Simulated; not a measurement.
## Single-point calculation of CsO

The run: single-point calculation of CsO (4 atoms in the cell). Method and program: DFT r2SCAN, scalar-relativistic, plane waves, PAW, no spin polarisation.

The structure derives from an entry of the Crystallography Open Database. It belongs to a series of runs on one base structure; here: strain -0.050 along x and y, +0.000 along z, atoms carried along. Figures and captions count atoms from 1; the log counts them from 0 in places.

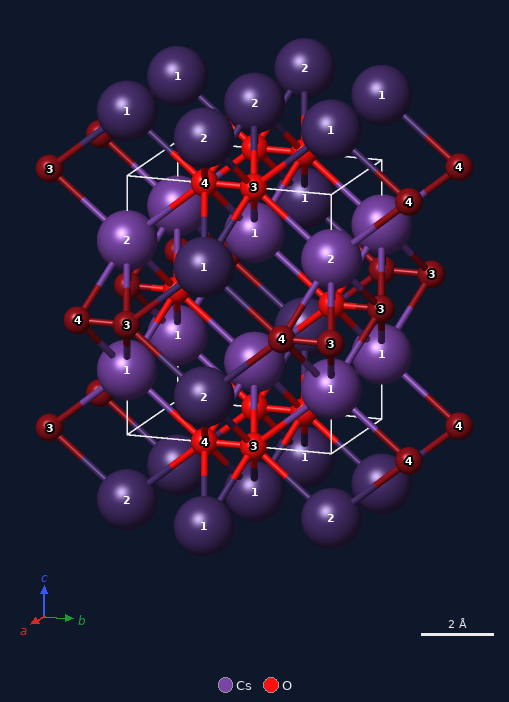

The input geometry (ball-and-stick view of the cell 2 times as large as that of the calculation, set on its symmetry axes, seen slightly off an axis; neighbours outside the cell are drawn fainter; atoms are numbered from 1 in the order of the input). An atom can appear more than once, as a periodic image. Near neighbours in the periodic cell (some may lie outside the picture): Cs has 6 O at 2.88 to 2.99 Å; O has 6 Cs at 2.88 to 2.99 Å and 1 O at 1.47 Å.

Input file:
```yaml
crystal:
  lattice:
    - [-2.05295, 3.05425, 3.7585]
    - [2.05295, -3.05425, 3.7585]
    - [2.05295, 3.05425, -3.7585]
  atoms:
    - { symbol: Cs, position: [0.25, 0.25, 0.0] }
    - { symbol: Cs, position: [0.75, 0.75, 0.0] }
    - { symbol: O, position: [0.62, 0.0, 0.62] }
    - { symbol: O, position: [0.38, 0.0, 0.38] }
basis:
  ecutwfc: 500
kpoints:
  mp_grid: { grid: [8, 8, 8] }
hamiltonian:
  xc: r2scan
scf:
  occupations: { method: gaussian, width: 0.05 }
output:
  forces: true
  stress: true
  eigenvalues: true
  write_density: true
  write_potential: true
  elf: true
  volumetric_format: npy
```

Launch command:
```bash
dft run input.yaml --threads 1 --pin off --max-ram 2560MiB --backend cpu --events-out ev --progress --plain --runs-dir out
```

What the program printed:
```
Engine: dft, aarch64-unknown-linux-gnu
Pseudopotentials: kind: paw
Pseudopotential: Cs, paw, valence charge 9, recommended cutoff 500 eV (meta_gga), Cs.paw
Pseudopotential: O, paw, valence charge 6, recommended cutoff 500 eV (meta_gga), O.paw
Functional definition: r2SCAN
  parameter k0 = 0.174
  parameter k1 = 0.065
  parameter a1 = 4.9479
  exchange = r2scan_x(k0 = k0, k1 = k1, a1 = a1)
  correlation = r2scan_c
Crystal: 4 atoms, lattice volume = 94.267 Å³
Basis set: ecut = 500 eV, 2421 PW (Γ), exchange–correlation on 160×160×160 points (64 copies of the dense FFT grid, shifted against one another)
Bands: 19, of which v1, the nominal top of the filled ones, is band 15 counted from 1 (14 counted from 0)
Symmetry: 8 space group operations
Space group: Immm (ITA 71), of the structure as read, at distance tolerance 4.6e-5 Å
k-points: 95 of 512
Non-local potential: Cs, projectors of the file, l = 0: 3, l = 1: 2, l = 2: 2, l = 3: 2
Non-local potential: O, projectors of the file, l = 0: 2, l = 1: 2, l = 2: 1
PAW form: soft (Blöchl's): semilocal exchange-correlation on the pseudo side does not see the compensation charge
PAW frozen core: Cs, regenerated for the run's functional (the file was generated under x = pbe(κ = 0.804, μ = 0.2195149727645171), c = pbe(β = 0.06672455060314922))
PAW frozen core: O, regenerated for the run's functional (the file was generated under x = pbe(κ = 0.804, μ = 0.2195149727645171), c = pbe(β = 0.06672455060314922))
PAW one-centre angular grid: Cs, 302 points (default); XC on 160 Gauss nodes
PAW one-centre angular grid: O, 302 points (default); XC on 160 Gauss nodes
Initial density: superposition of atomic densities (neutral atoms: chi_scale 0, normalization atom), corrected by the library's trained network
Initial wavefunctions: pseudopotential atomic-orbital guess
Functional: x = r2scan, c = r2scan; τ floored in thin density (d = 2e-4 eV/Å³)
SCF iter   1: F=—  HF=-12508.164232 eV  |F-HF|=—  |Δ(HF+E_count)|=         —  Δρ=5.28e-3  dr2=1.77e-2  dr2_τ=1.22e-1  ethr=1.77e-3  ⟨swp⟩=6.3  Hψ=9781  notcnv=0
preconditioner: auto → none  [insulator: Δε(μ)=2.328 eV  Ē_g=11.321 eV  σ=0.050 eV  W_gap=1.00  n_scr=16 (ndim 8)  ℏωp=18.7 eV  f_vac=0.065  D(μ)=0.00/eV (n_scr^D=0)  ε∞_Penn≈3.7]
SCF iter   2: F=—  HF=-12508.261717 eV  |F-HF|=—  |Δ(HF+E_count)|=   9.75e-2  Δρ=2.83e-3  dr2=2.51e-3  dr2_τ=5.26e-4  ethr=5.90e-5  ⟨swp⟩=2.1  Hψ=4385  notcnv=0
SCF iter   3: F=—  HF=-12508.262483 eV  |F-HF|=—  |Δ(HF+E_count)|=   7.66e-4  Δρ=1.29e-3  dr2=1.31e-3  dr2_τ=1.61e-4  ethr=8.36e-6  ⟨swp⟩=2.0  Hψ=3237  notcnv=0
SCF iter   4: F=—  HF=-12508.262376 eV  |F-HF|=—  |Δ(HF+E_count)|=   1.07e-4  Δρ=3.81e-4  dr2=7.70e-5  dr2_τ=1.15e-5  ethr=4.37e-6  ⟨swp⟩=2.0  Hψ=2597  notcnv=0
SCF iter   5: F=—  HF=-12508.262380 eV  |F-HF|=—  |Δ(HF+E_count)|=   3.64e-6  Δρ=7.72e-5  dr2=3.16e-6  dr2_τ=4.55e-7  ethr=2.57e-7  ⟨swp⟩=2.0  Hψ=3167  notcnv=0
SCF iter   6: F=—  HF=-12508.262381 eV  |F-HF|=—  |Δ(HF+E_count)|=   1.46e-6  Δρ=2.49e-5  dr2=4.18e-7  dr2_τ=3.25e-8  ethr=1.05e-8  ⟨swp⟩=2.6  Hψ=3062  notcnv=0
SCF iter   7: F=-12508.262381 eV  HF=-12508.262381 eV  |F-HF|=1.29e-10  |Δ(HF+E_count)|=   1.54e-7  Δρ=2.46e-6  dr2=4.89e-9  dr2_τ=6.26e-10  ethr=3.33e-10  ⟨swp⟩=9.3  Hψ=13356  notcnv=0
SCF 1 converged in 7 iterations: F = -12508.262381 eV  dr2 = 4.89e-9
  greatest PAW one-centre occupation: 0.913 electrons in one spin orbital (limit 2), on the Cs atom at site 1 (counted from 0), in its partial waves of l = 0
SCF converged after 7 iterations
Free energy (F): -12508.262381 eV
Harris-Foulkes:  -12508.262381 eV  (|F-HF|=1.29e-10)
Internal energy: -12508.262381 eV  (E = F + TS)
E sigma→0 (E₀):  -12508.262381 eV
Fermi energy:    8.762348 eV
--- Per-component energies (eV) ---
  E_band       = -72.939267
  E_kinetic    = 640.636823
  E_local      = -1331.725324  (includes V_loc(G=0)·N_el)
  E_nonlocal   = 154.244084
  E_hartree    = 519.831359
  E_xc         = -475.036089
  E_vxc        = -491.430921  (∫ρ·V_xc dr)
  E_paw        = -10505.122673  (= ΣΔE_a)
  E_vpaw       = -111.372007  (= ΣTr[D̂ρ^β])
  E_aug_tail   = 0.001991  (compensation charges beyond the density's cutoff)
  E_vtau       = 27.040860  (kinetic-family band-sum trace: ∫τ·v_τ [+ j·A + Jᵃ·Aᵃ] dr)
  E_ewald      = -1511.128429
  E_core_change = 0.035877  (= ΣΔE_core)
  E_smearing   = -0.000000  (= −TS)
  E_closure    = 0.000000  (closes the sum)
  Σ components = -12508.262381   (vs F -12508.262381, Δ=0.00e0)
--- Forces (eV/Å), atoms counted from 1 ---
  atom   1  Cs     0.00000000     0.00000000    -0.04117069
  atom   2  Cs     0.00000000     0.00000000     0.04117069
  atom   3  O      0.00000000     0.45451321     0.00000000
  atom   4  O      0.00000000    -0.45451321     0.00000000
  max |Σ_I F_I| component: 0.00e0 eV/Å
--- Stress (GPa, compression-positive) ---
        3.712420       0.000000       0.000000
        0.000000       5.590755       0.000000
        0.000000       0.000000       2.487075
  P = ⅓ Tr σ = 3.9301 GPa (39.301 kbar)
--- Band table (eV; the first three rows and the last of 95) ---
  k-point 0: bands = ["-15.6123", "-14.4353", "-13.8353", "-7.7589", "-2.4376", "-1.7639", "-1.2127", "-1.0333", "-0.8049", "-0.2337", "2.0895", "3.3042", "3.4774", "6.8625", "7.6721", "10.2518", "10.4052", "10.8980", "11.9495"]
  k-point 1: bands = ["-15.5364", "-14.4582", "-13.8867", "-7.7551", "-2.3082", "-1.8524", "-1.3693", "-0.9330", "-0.9110", "-0.4286", "2.0986", "3.3487", "3.5909", "6.8603", "7.5751", "10.3181", "10.9694", "11.2471", "12.2448"]
  k-point 2: bands = ["-15.3241", "-14.5123", "-14.0390", "-7.7463", "-2.2648", "-2.0531", "-1.4695", "-1.2797", "-0.7057", "-0.5966", "2.1274", "3.4834", "3.7578", "6.8490", "7.2966", "10.6859", "11.4293", "12.1582", "12.6276"]
  k-point 94: bands = ["-14.9811", "-14.9029", "-14.1072", "-7.9336", "-2.1438", "-2.0725", "-1.7107", "-0.4119", "-0.3631", "-0.0666", "2.2804", "3.2404", "3.7055", "6.7878", "7.1280", "9.8526", "12.0194", "12.2875", "12.4228"]
```

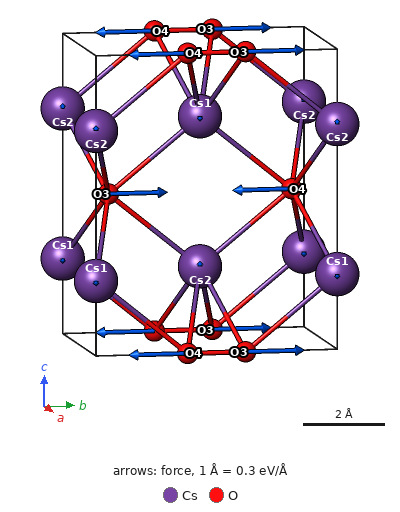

Forces on the atoms as blue arrows (ball-and-stick view of the cell 2 times as large as that of the calculation, set on its symmetry axes, seen slightly off an axis; atoms are numbered from 1 in the order of the input). The largest act on O3, O4 (0.45 eV/Å). The geometry is not a stationary point of this energy.

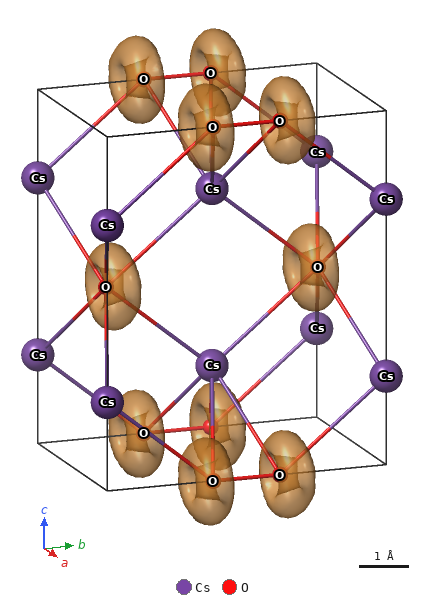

Isosurface of the electron localisation function at 0.8 (orange), seen slightly off an axis. Core shells and regions of very low density are left out. Sticks mark near contacts. The outline is the cell set on symmetry axes. Profiles from the grid: O–O (1.47 Å): the ELF peaks at about 0.70 between the atoms. Cs–O (2.88 Å): the ELF is about 0.10 at the midpoint (ionic bonding with no shared pair). Core electrons are frozen (PAW), so the fields are smoothed inside the atomic spheres.

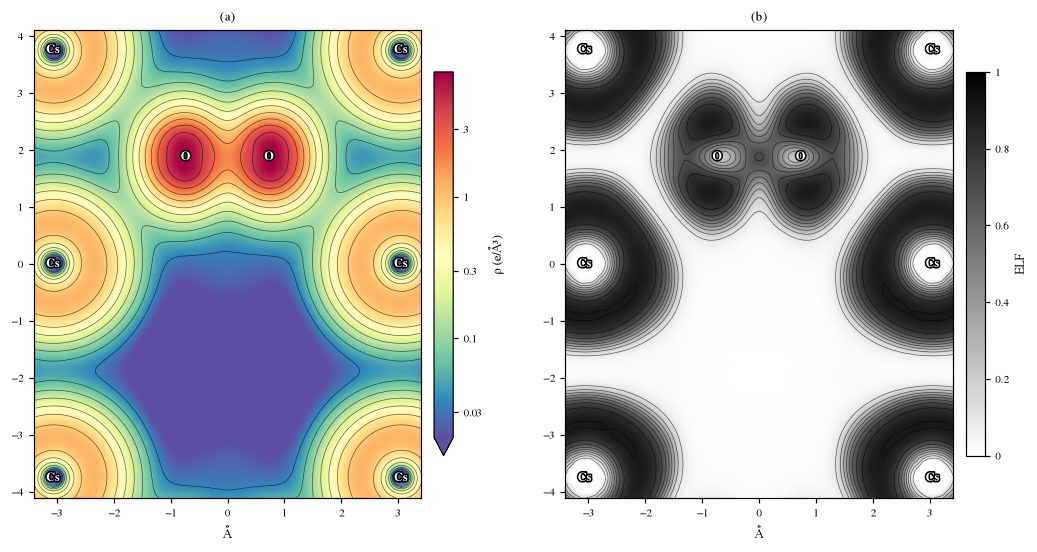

(a) valence electron density; (b) electron localisation function on the (100) plane of the conventional cell. The section cuts through Cs and O sites. O–O (1.47 Å): ρ at the midpoint is about 1.8 e/Å³; the ELF peaks at about 0.70 between the atoms. Away from the nuclei the density in this plane falls to 0.005 e/Å³ at its lowest. The strong features right at Cs lie inside the PAW spheres (semicore, d or f shells) and say nothing about bonding.

Summary:

| quantity | value |
| --- | --- |
| outcome | converged |
| space group (tolerance 0.01 Å) | Immm (71) |
| electrons treated | 30 |
| free energy | −12508.2624 eV |
| Fermi energy | 8.762 eV |
| gap on the k-point mesh | 2.18 eV |
| pressure | 3.93 GPa |
| largest force (length of the vector) | 0.455 eV/Å |
| hardware | 1 thread of Arm Neoverse V1, 24 GiB of memory available, shared host |
| wall time | 33 s |
| peak memory | 0.73 GiB |
